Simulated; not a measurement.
## CrAgSe₂: geometry relaxation (part 1 of 2)

- system: CrAgSe₂ (R3m, 8 atoms in the cell)
- method: DFT PBE+U, scalar-relativistic, plane waves, PAW, Ueff = 3.7 eV on Cr d, spin-polarised

The structure derives from an entry of the Crystallography Open Database. Figures and captions count atoms from 1; the log counts them from 0 in places.

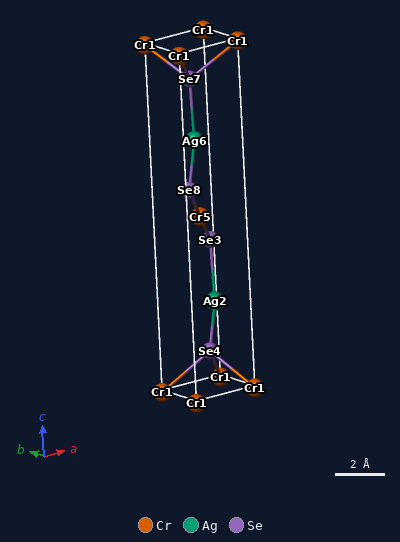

Figure 1. The input geometry (ball-and-stick view of the reduced cell, seen slightly off an axis; atoms are numbered from 1 in the order of the input). Near neighbours in the crystal (not all of them lie inside the picture): Cr has 6 Se at 2.58 to 2.65 Å; Ag has 4 Se at 2.55 to 2.79 Å; Se has 1 Ag at 2.55 Å and 3 Cr at 2.58 Å; Se has 3 Ag at 2.79 Å and 3 Cr at 2.65 Å.

### Key numbers

- outcome: converged
- space group (tolerance 0.01 Å): R3m (160)
- electrons treated: 130
- free energy: −43811.7672 eV
- Fermi energy: 9.751 eV
- gap on the k-point mesh: 0.20 eV
- net moment of the cell: 0.00 μB
- integrated absolute moment: 8.76 μB
- pressure: 0.00 GPa
- final volume: 179.06 Å³
- largest force (length of the vector) at the end: under 0.001 eV/Å
- final cell: a = 14.153 Å, b = 14.153 Å, c = 14.153 Å, α = 15.62°, β = 15.62°, γ = 15.62°
- hardware: 8 threads of Intel Xeon (Granite Rapids), 32 GiB of memory available, shared host
- wall time: 69 s (CPU time 8.7 min)
- peak memory: 2.8 GiB

### Input file
```yaml
crystal:
  lattice:
    - [0.0, 2.2162133894, 14.0178289522]
    - [-1.9192970954, -1.1081066947, 14.0178289522]
    - [1.9192970954, -1.1081066947, 14.0178289522]
  atoms:
    - { symbol: Cr, position: [-0.0023401732, -0.0023401732, -0.0023401732], spin: 3.67 }
    - { symbol: Ag, position: [0.072433538, 0.072433538, 0.072433538] }
    - { symbol: Se, position: [0.133024779, 0.133024779, 0.133024779] }
    - { symbol: Se, position: [0.3653818563, 0.3653818563, 0.3653818563] }
    - { symbol: Cr, position: [0.4976598268, 0.4976598268, 0.4976598268], spin: -3.67 }
    - { symbol: Ag, position: [0.572433538, 0.572433538, 0.572433538] }
    - { symbol: Se, position: [0.633024779, 0.633024779, 0.633024779] }
    - { symbol: Se, position: [0.8653818563, 0.8653818563, 0.8653818563] }
basis:
  ecutwfc: 420
  ecutrho_ratio: 4
kpoints:
  mp_grid: { grid: [8, 8, 8] }
hamiltonian:
  xc: pbe
  hubbard: { sites: [{ species: Cr, l: d, u_eff: 3.7 }] }
scf:
  occupations: { method: gaussian, width: 0.05 }
  lower_state_search: "off"
output:
  forces: true
  stress: true
  eigenvalues: true
  populations: true
magnetization:
  spin_polarized: true
relax:
  f_tol: 0.01
  max_steps: 30
  cell: { stress_tol: 0.05 }
checkpoint:
  read: start.run
  write: ck
  compress: false
  write_wavefunctions: false
  write_every: 100000
```

Launch command:
```bash
dft run input.yaml --threads 8 --pin off --max-ram 22528MiB --backend cpu --events-out ev --progress --plain --runs-dir out
```

### Output
```
Warning: checkpoint.read: spin seed differs: saved fdd9c00c3f2e…, current c6fab3970c7d…; the loaded state replaces the seed-built initial guess (but the starting_ns of a DFT+U solve that opens without the state's occupation matrices), so the run may converge into the producing seed's basin, or, where the symmetry group that follows from this deck's starting moments and starting_ns does not hold the saved magnetisation, lose that magnetisation at its first build. Where atoms have moved since the state was saved, this difference can also decide whether moments are moved with them. A self-consistent run of this deck without the state starts from its starting moments and, under a DFT+U term, its starting_ns
Cr: projections on atomic orbitals take those of the free atom [Ne] 3s2 3p6 3d5 4s1, of charge +0.00 (hamiltonian.pseudopotentials.projection_atoms); the dataset's partial waves leave at most 7.0e-7 of an orbital's norm unspanned inside its sphere
Ag: projections on atomic orbitals take those of the free atom [Ar 3d10] 4s2 4p6 4d10 5s1, of charge +0.00 (hamiltonian.pseudopotentials.projection_atoms); the dataset's partial waves leave at most 1.2e-5 of an orbital's norm unspanned inside its sphere
Se: projections on atomic orbitals take those of the free atom [Ar] 3d10 4s2 4p4, of charge +0.00 (hamiltonian.pseudopotentials.projection_atoms); the dataset's partial waves leave at most 2.3e-6 of an orbital's norm unspanned inside its sphere
Engine: dft, x86_64-unknown-linux-gnu
Pseudopotentials: kind: paw
Pseudopotential: Cr, paw, valence charge 14, recommended cutoff 420 eV (normal), Cr.paw
Pseudopotential: Ag, paw, valence charge 19, recommended cutoff 420 eV (normal), Ag.paw
Pseudopotential: Se, paw, valence charge 16, recommended cutoff 420 eV (normal), Se.paw
Functional definition: PBE
  parameter kappa = 0.804
  parameter beta = 0.06672455060314922
  exchange = pbe_x(kappa = kappa, mu = beta*pi^2/3)
  correlation = pbe_c(beta = beta)
Crystal: 8 atoms, lattice volume = 178.878 Å³
Basis set: ecut = 420 eV, 3491 PW (Γ), exchange–correlation on 192×192×192 points (8 copies of the dense FFT grid, shifted against one another)
Bands: 83, of which v1, the nominal top of the filled ones, is band 65 counted from 1 (64 counted from 0)
Symmetry: 6 space group operations
Space group: R3m (ITA 160), of the structure as read, at distance tolerance 5.6e-5 Å
Magnetic group: BNS 160.68 (UNI 1298), of the structure as read, at distance tolerance 5.6e-5 Å
k-points: 65 of 512 (time reversal used)
Non-local potential: Cr, projectors of the file, l = 0: 3, l = 1: 2, l = 2: 3, l = 3: 1
Non-local potential: Ag, projectors of the file, l = 0: 3, l = 1: 2, l = 2: 2, l = 3: 1
Non-local potential: Se, projectors of the file, l = 0: 2, l = 1: 2, l = 2: 3, l = 3: 1
PAW form: soft (Blöchl's): semilocal exchange-correlation on the pseudo side does not see the compensation charge
PAW one-centre angular grid: Cr, 590 points (default); XC on 64 Gauss nodes
PAW one-centre angular grid: Ag, 590 points (default); XC on 64 Gauss nodes
PAW one-centre angular grid: Se, 590 points (default); XC on 64 Gauss nodes
Initial density: read from a saved state, or passed on in memory by an earlier SCF of this step, an earlier step, the calling program or the single point that the run made first
Stability of the state it starts from, as read at its close in the collinear treatment: not read negative (Ritz values of 1 − χ₀K, real part plus size of imaginary part, from 0.52 to 0.61, by its mixing steps under the symmetry group of the SCF that read it); its run was given moments
Starting moments: Σ|m| = 7.34 μB on 2 of 8 sites; this step starts from the density that it was given
Initial wavefunctions: pseudopotential atomic-orbital guess
Functional: x = pbe(κ = 0.804, μ = 0.2195149727645171), c = pbe(β = 0.06672455060314922)
the translation (0.5, 0.5, 0.5) carries every atom to within crystal.symmetry.tolerance of an atom of its element with the starting moment reversed, but both spin channels are solved: the run starts from a saved state that isn't shown to keep it, or this solve from the single point that its walk made first
iter 1 solved again at ethr=6.00e-8 eV; its pass at ethr=3.10e-3 eV (dr2=7.80e-5 eV) is discarded
SCF iter   1: F=—  HF=-43811.766713 eV  |F-HF|=—  |Δ(HF+E_count)|=         —  Δρ=1.67e-6 (↑1.67e-6 ↓1.34e-6)  dr2=1.67e-8  dr2_m=1.02e-9  M=-0.000 μB ∫|m|=8.793 μB  β_m=0.30  ethr=6.00e-8  ⟨swp⟩=3.3  Hψ=62452  notcnv=0
preconditioner: auto → Resta (q_TF=auto, 2.587 Å⁻¹)  ε∞=6.1  [insulator: Δε(μ)=0.193 eV  Ē_g=9.385 eV  σ=0.050 eV  W_gap=0.99  n_scr=58 (ndim 8)  ℏωp=21.1 eV  f_vac=0.095  D(μ)=0.01/eV (n_scr^D=0)  ε∞_Penn≈6.1]
spin=Collinear: Resta preconditioning applied to the charge; magnetization (m = ρ↑ − ρ↓) channel mixes plain (no charge-response kernel on spin).
SCF iter   2: F=-43811.766713 eV  HF=-43811.766713 eV  |F-HF|=1.67e-9  |Δ(HF+E_count)|=   7.65e-8  Δρ=5.65e-7 (↑5.65e-7 ↓5.18e-7)  dr2=1.13e-9  dr2_m=2.39e-10  M=0.000 μB ∫|m|=8.793 μB  ethr=1.29e-11  ⟨swp⟩=7.0  Hψ=43471  notcnv=0
SCF 1 converged in 2 iterations: F = -43811.766713 eV  dr2 = 1.13e-9
  greatest PAW one-centre occupation: 1.000 electrons in one spin orbital (limit 2), on the Ag atom at site 1 (counted from 0), in its partial waves of l = 0
relax step   1: F+E_penalty+E_count = -43811.76671276 eV  Δ(F+E_penalty+E_count) = +0.000e0 eV  max|allowed force component| = 9.960e-3 eV/Å  Δτ_max = 0.0000 Å  P = +0.008 GPa  Ω = 178.878 Å³  (2 SCF iters, dr2 threshold 1.00e-7 eV, accepted)
Crystal: 8 atoms, lattice volume = 179.044 Å³
Initial density: handed on by an earlier stage of this run
Initial wavefunctions: those handed on with the density
the translation (0.5, 0.5, 0.5) carries every atom to within crystal.symmetry.tolerance of an atom of its element with the starting moment reversed, but both spin channels are solved: the run starts from a saved state that isn't shown to keep it, or this solve from the single point that its walk made first
iter 1 solved again at ethr=1.22e-7 eV; its pass at ethr=3.10e-3 eV (dr2=1.59e-4 eV) is discarded
SCF iter   1: F=—  HF=-43811.766929 eV  |F-HF|=—  |Δ(HF+E_count)|=         —  Δρ=1.60e-4 (↑1.60e-4 ↓1.60e-4)  dr2=1.16e-4  dr2_m=2.61e-5  M=0.000 μB ∫|m|=8.799 μB  β_m=0.30  ethr=1.22e-7  ⟨swp⟩=2.8  Hψ=43786  notcnv=0
preconditioner: auto → Resta (q_TF=auto, 2.587 Å⁻¹)  ε∞=6.1  [insulator: Δε(μ)=0.201 eV  Ē_g=9.384 eV  σ=0.050 eV  W_gap=1.00  n_scr=58 (ndim 8)  ℏωp=21.1 eV  f_vac=0.096  D(μ)=0.01/eV (n_scr^D=0)  ε∞_Penn≈6.1]
spin=Collinear: Resta preconditioning applied to the charge; magnetization (m = ρ↑ − ρ↓) channel mixes plain (no charge-response kernel on spin).
SCF iter   2: F=—  HF=-43811.766954 eV  |F-HF|=—  |Δ(HF+E_count)|=   2.58e-5  Δρ=1.20e-4 (↑1.20e-4 ↓1.20e-4)  dr2=5.37e-5  dr2_m=1.52e-5  M=0.000 μB ∫|m|=8.800 μB  β_m=0.65  ethr=8.91e-8  ⟨swp⟩=1.0  Hψ=10790  notcnv=0
SCF iter   3: F=—  HF=-43811.767113 eV  |F-HF|=—  |Δ(HF+E_count)|=   1.58e-4  Δρ=2.58e-5 (↑2.57e-5 ↓2.58e-5)  dr2=2.67e-6  dr2_m=3.35e-7  M=0.000 μB ∫|m|=8.803 μB  β_m=0.65  ethr=4.13e-8  ⟨swp⟩=2.0  Hψ=18980  notcnv=0
SCF iter   4: F=—  HF=-43811.767114 eV  |F-HF|=—  |Δ(HF+E_count)|=   1.50e-6  Δρ=2.97e-5 (↑2.93e-5 ↓2.97e-5)  dr2=3.58e-6  dr2_m=8.25e-7  M=-0.000 μB ∫|m|=8.804 μB  β_m=0.65  ethr=2.05e-9  ⟨swp⟩=2.0  Hψ=18979  notcnv=0
SCF iter   5: F=—  HF=-43811.767115 eV  |F-HF|=—  |Δ(HF+E_count)|=   3.61e-7  Δρ=6.78e-6 (↑6.77e-6 ↓6.78e-6)  dr2=1.71e-7  dr2_m=3.29e-8  M=0.000 μB ∫|m|=8.805 μB  β_m=0.62  ethr=2.05e-9  ⟨swp⟩=2.0  Hψ=15275  notcnv=0
SCF iter   6: F=-43811.767115 eV  HF=-43811.767115 eV  |F-HF|=2.52e-8  |Δ(HF+E_count)|=   4.90e-8  Δρ=2.93e-6 (↑2.93e-6 ↓2.93e-6)  dr2=7.79e-9  dr2_m=1.08e-8  M=-0.000 μB ∫|m|=8.805 μB  ethr=5.64e-11  ⟨swp⟩=4.0  Hψ=31787  notcnv=0
SCF 2 converged in 6 iterations: F = -43811.767115 eV  dr2 = 7.79e-9
relax step   2: F+E_penalty+E_count = -43811.76711479 eV  Δ(F+E_penalty+E_count) = -4.020e-4 eV  max|allowed force component| = 1.453e-2 eV/Å  Δτ_max = 0.0021 Å  P = +0.015 GPa  Ω = 179.044 Å³  energy of the carried Pulay correction = -2.411e-5 eV  (6 SCF iters, dr2 threshold 7.33e-8 eV, accepted)
Crystal: 8 atoms, lattice volume = 179.121 Å³
the translation (0.5, 0.5, 0.5) carries every atom to within crystal.symmetry.tolerance of an atom of its element with the starting moment reversed, but both spin channels are solved: the run starts from a saved state that isn't shown to keep it, or this solve from the single point that its walk made first
iter 1 solved again at ethr=3.69e-8 eV; its pass at ethr=3.10e-3 eV (dr2=4.80e-5 eV) is discarded
SCF iter   1: F=—  HF=-43811.766972 eV  |F-HF|=—  |Δ(HF+E_count)|=         —  Δρ=1.31e-4 (↑1.31e-4 ↓1.31e-4)  dr2=4.63e-5  dr2_m=1.45e-5  M=-0.000 μB ∫|m|=8.812 μB  β_m=0.30  ethr=3.69e-8  ⟨swp⟩=2.0  Hψ=35778  notcnv=0
preconditioner: auto → Resta (q_TF=auto, 2.586 Å⁻¹)  ε∞=6.1  [insulator: Δε(μ)=0.195 eV  Ē_g=9.382 eV  σ=0.050 eV  W_gap=0.99  n_scr=58 (ndim 8)  ℏωp=21.1 eV  f_vac=0.096  D(μ)=0.01/eV (n_scr^D=0)  ε∞_Penn≈6.1]
spin=Collinear: Resta preconditioning applied to the charge; magnetization (m = ρ↑ − ρ↓) channel mixes plain (no charge-response kernel on spin).
SCF iter   2: F=—  HF=-43811.766977 eV  |F-HF|=—  |Δ(HF+E_count)|=   5.15e-6  Δρ=9.14e-5 (↑9.14e-5 ↓9.14e-5)  dr2=1.81e-5  dr2_m=7.57e-6  M=-0.000 μB ∫|m|=8.812 μB  β_m=0.60  ethr=3.56e-8  ⟨swp⟩=1.0  Hψ=10790  notcnv=0
SCF iter   3: F=—  HF=-43811.766976 eV  |F-HF|=—  |Δ(HF+E_count)|=   1.75e-6  Δρ=5.49e-5 (↑5.48e-5 ↓5.49e-5)  dr2=8.12e-6  dr2_m=3.01e-6  M=-0.000 μB ∫|m|=8.815 μB  β_m=0.59  ethr=1.40e-8  ⟨swp⟩=2.0  Hψ=17940  notcnv=0
SCF iter   4: F=—  HF=-43811.767112 eV  |F-HF|=—  |Δ(HF+E_count)|=   1.36e-4  Δρ=1.32e-5 (↑1.32e-5 ↓1.32e-5)  dr2=4.70e-7  dr2_m=1.93e-7  M=0.000 μB ∫|m|=8.816 μB  β_m=0.67  ethr=6.24e-9  ⟨swp⟩=2.0  Hψ=15257  notcnv=0
SCF iter   5: F=—  HF=-43811.767113 eV  |F-HF|=—  |Δ(HF+E_count)|=   6.30e-7  Δρ=1.33e-5 (↑1.33e-5 ↓1.33e-5)  dr2=5.86e-7  dr2_m=1.76e-7  M=-0.000 μB ∫|m|=8.817 μB  β_m=0.67  ethr=3.62e-10  ⟨swp⟩=2.0  Hψ=15266  notcnv=0
SCF iter   6: F=—  HF=-43811.767113 eV  |F-HF|=—  |Δ(HF+E_count)|=   1.32e-7  Δρ=4.20e-6 (↑4.20e-6 ↓4.19e-6)  dr2=7.89e-8  dr2_m=1.90e-8  M=0.000 μB ∫|m|=8.817 μB  β_m=0.83  ethr=3.62e-10  ⟨swp⟩=2.0  Hψ=15130  notcnv=0
SCF iter   7: F=-43811.767113 eV  HF=-43811.767113 eV  |F-HF|=1.56e-9  |Δ(HF+E_count)|=   2.60e-8  Δρ=6.11e-7 (↑6.11e-7 ↓5.97e-7)  dr2=1.91e-9  dr2_m=1.15e-10  M=-0.000 μB ∫|m|=8.818 μB  ethr=1.01e-11  ⟨swp⟩=2.4  Hψ=34211  notcnv=0
SCF 3 converged in 7 iterations: F = -43811.767113 eV  dr2 = 1.91e-9
  greatest PAW one-centre occupation: 1.000 electrons in one spin orbital (limit 2), on the Ag atom at site 5 (counted from 0), in its partial waves of l = 0
relax step   3: F+E_penalty+E_count = -43811.76711281 eV  Δ(F+E_penalty+E_count) = +1.973e-6 eV  max|allowed force component| = 1.276e-2 eV/Å  Δτ_max = 0.0036 Å  P = -0.024 GPa  Ω = 179.121 Å³  energy of the carried Pulay correction = -3.926e-5 eV  (7 SCF iters, dr2 threshold 1.32e-8 eV, accepted)
Crystal: 8 atoms, lattice volume = 179.060 Å³
the translation (0.5, 0.5, 0.5) carries every atom to within crystal.symmetry.tolerance of an atom of its element with the starting moment reversed, but both spin channels are solved: the run starts from a saved state that isn't shown to keep it, or this solve from the single point that its walk made first
iter 1 solved again at ethr=6.06e-9 eV; its pass at ethr=3.10e-3 eV (dr2=7.87e-6 eV) is discarded
SCF iter   1: F=—  HF=-43811.767157 eV  |F-HF|=—  |Δ(HF+E_count)|=         —  Δρ=5.89e-5 (↑5.89e-5 ↓5.89e-5)  dr2=7.09e-6  dr2_m=3.27e-6  M=-0.000 μB ∫|m|=8.814 μB  β_m=0.30  ethr=6.06e-9  ⟨swp⟩=2.0  Hψ=41078  notcnv=0
preconditioner: auto → Resta (q_TF=auto, 2.587 Å⁻¹)  ε∞=6.1  [insulator: Δε(μ)=0.196 eV  Ē_g=9.386 eV  σ=0.050 eV  W_gap=0.99  n_scr=58 (ndim 8)  ℏωp=21.1 eV  f_vac=0.096  D(μ)=0.01/eV (n_scr^D=0)  ε∞_Penn≈6.1]
spin=Collinear: Resta preconditioning applied to the charge; magnetization (m = ρ↑ − ρ↓) channel mixes plain (no charge-response kernel on spin).
SCF iter   2: F=—  HF=-43811.767157 eV  |F-HF|=—  |Δ(HF+E_count)|=   3.10e-7  Δρ=4.31e-5 (↑4.31e-5 ↓4.31e-5)  dr2=3.13e-6  dr2_m=1.89e-6  M=0.000 μB ∫|m|=8.814 μB  β_m=0.65  ethr=5.45e-9  ⟨swp⟩=1.0  Hψ=10790  notcnv=0
SCF iter   3: F=—  HF=-43811.767159 eV  |F-HF|=—  |Δ(HF+E_count)|=   1.63e-6  Δρ=1.98e-5 (↑1.98e-5 ↓1.97e-5)  dr2=1.09e-6  dr2_m=3.89e-7  M=-0.000 μB ∫|m|=8.812 μB  β_m=0.69  ethr=2.41e-9  ⟨swp⟩=2.0  Hψ=17940  notcnv=0
SCF iter   4: F=—  HF=-43811.767159 eV  |F-HF|=—  |Δ(HF+E_count)|=   1.74e-7  Δρ=5.91e-6 (↑5.91e-6 ↓5.87e-6)  dr2=1.99e-7  dr2_m=1.21e-8  M=0.000 μB ∫|m|=8.812 μB  β_m=0.66  ethr=8.40e-10  ⟨swp⟩=2.0  Hψ=18873  notcnv=0
SCF iter   5: F=—  HF=-43811.767159 eV  |F-HF|=—  |Δ(HF+E_count)|=   3.95e-8  Δρ=5.78e-6 (↑5.78e-6 ↓5.73e-6)  dr2=1.14e-7  dr2_m=3.30e-8  M=-0.000 μB ∫|m|=8.812 μB  β_m=0.72  ethr=1.53e-10  ⟨swp⟩=2.0  Hψ=15319  notcnv=0
SCF iter   6: F=—  HF=-43811.767159 eV  |F-HF|=—  |Δ(HF+E_count)|=   2.54e-8  Δρ=4.01e-6 (↑4.01e-6 ↓3.98e-6)  dr2=5.57e-8  dr2_m=1.53e-8  M=-0.000 μB ∫|m|=8.811 μB  β_m=0.80  ethr=8.78e-11  ⟨swp⟩=1.4  Hψ=10836  notcnv=0
SCF iter   7: F=-43811.767159 eV  HF=-43811.767159 eV  |F-HF|=1.11e-9  |Δ(HF+E_count)|=   6.16e-9  Δρ=8.56e-7 (↑8.56e-7 ↓8.09e-7)  dr2=1.86e-9  dr2_m=8.06e-10  M=-0.000 μB ∫|m|=8.811 μB  ethr=7.82e-12  ⟨swp⟩=2.1  Hψ=34418  notcnv=0
SCF 4 converged in 7 iterations: F = -43811.767159 eV  dr2 = 1.86e-9
relax step   4: F+E_penalty+E_count = -43811.76715899 eV  Δ(F+E_penalty+E_count) = -4.618e-5 eV  max|allowed force component| = 3.019e-4 eV/Å  Δτ_max = 0.0015 Å  P = +0.002 GPa  Ω = 179.060 Å³  energy of the carried Pulay correction = -2.722e-5 eV  (7 SCF iters, dr2 threshold 1.02e-8 eV, accepted)
Initial wavefunctions: pseudopotential atomic-orbital guess (no wavefunctions were taken with the density)
the translation (0.5, 0.5, 0.5) carries every atom to within crystal.symmetry.tolerance of an atom of its element with the starting moment reversed, but both spin channels are solved: the run starts from a saved state that isn't shown to keep it, or this solve from the single point that its walk made first
iter 1 solved again at ethr=5.71e-8 eV; its pass at ethr=3.10e-3 eV (dr2=7.42e-5 eV) is discarded
SCF iter   1: F=—  HF=-43811.766978 eV  |F-HF|=—  |Δ(HF+E_count)|=         —  Δρ=1.62e-5 (↑1.62e-5 ↓1.62e-5)  dr2=2.29e-8  dr2_m=2.78e-7  M=0.000 μB ∫|m|=8.811 μB  β_m=0.30  ethr=5.71e-8  ⟨swp⟩=3.4  Hψ=62680  notcnv=0
preconditioner: auto → Resta (q_TF=auto, 2.587 Å⁻¹)  ε∞=6.1  [insulator: Δε(μ)=0.196 eV  Ē_g=9.385 eV  σ=0.050 eV  W_gap=0.99  n_scr=58 (ndim 8)  ℏωp=21.1 eV  f_vac=0.096  D(μ)=0.01/eV (n_scr^D=0)  ε∞_Penn≈6.1]
spin=Collinear: Resta preconditioning applied to the charge; magnetization (m = ρ↑ − ρ↓) channel mixes plain (no charge-response kernel on spin).
SCF iter   2: F=—  HF=-43811.767156 eV  |F-HF|=—  |Δ(HF+E_count)|=   1.77e-4  Δρ=1.13e-5 (↑1.13e-5 ↓1.13e-5)  dr2=1.04e-8  dr2_m=1.36e-7  M=-0.000 μB ∫|m|=8.811 μB  β_m=0.65  ethr=1.77e-11  ⟨swp⟩=2.7  Hψ=19748  notcnv=0
SCF iter   3: F=—  HF=-43811.767190 eV  |F-HF|=—  |Δ(HF+E_count)|=   3.40e-5  Δρ=1.24e-6 (↑1.24e-6 ↓1.08e-6)  dr2=8.83e-9  dr2_m=8.66e-10  M=-0.000 μB ∫|m|=8.811 μB  β_m=0.49  ethr=7.96e-12  ⟨swp⟩=2.0  Hψ=18894  notcnv=0
SCF iter   4: F=—  HF=-43811.767190 eV  |F-HF|=—  |Δ(HF+E_count)|=   6.33e-9  Δρ=2.10e-7 (↑2.07e-7 ↓2.10e-7)  dr2=1.07e-10  dr2_m=4.57e-11  M=0.000 μB ∫|m|=8.811 μB  β_m=0.53  ethr=6.79e-12  ⟨swp⟩=2.0  Hψ=11578  notcnv=0
SCF iter   5: F=-43811.767190 eV  HF=-43811.767190 eV  |F-HF|=5.82e-11  |Δ(HF+E_count)|=  2.47e-10  Δρ=1.87e-7 (↑1.87e-7 ↓1.76e-7)  dr2=7.84e-11  dr2_m=4.38e-11  M=-0.000 μB ∫|m|=8.811 μB  ethr=1.00e-12  ⟨swp⟩=3.9  Hψ=30254  notcnv=0
SCF 5 converged in 5 iterations: F = -43811.767190 eV  dr2 = 7.84e-11
relax step   5: F+E_penalty+E_count = -43811.76718960 eV  Δ(F+E_penalty+E_count) = -3.060e-5 eV  max|allowed force component| = 3.028e-4 eV/Å  Δτ_max = 0.0000 Å  P = +0.002 GPa  Ω = 179.060 Å³  stress off target by 2.01e-3 GPa  SCF on the basis re-selected at this cell (its energy is not comparable with the rows above)  (5 SCF iters)
```
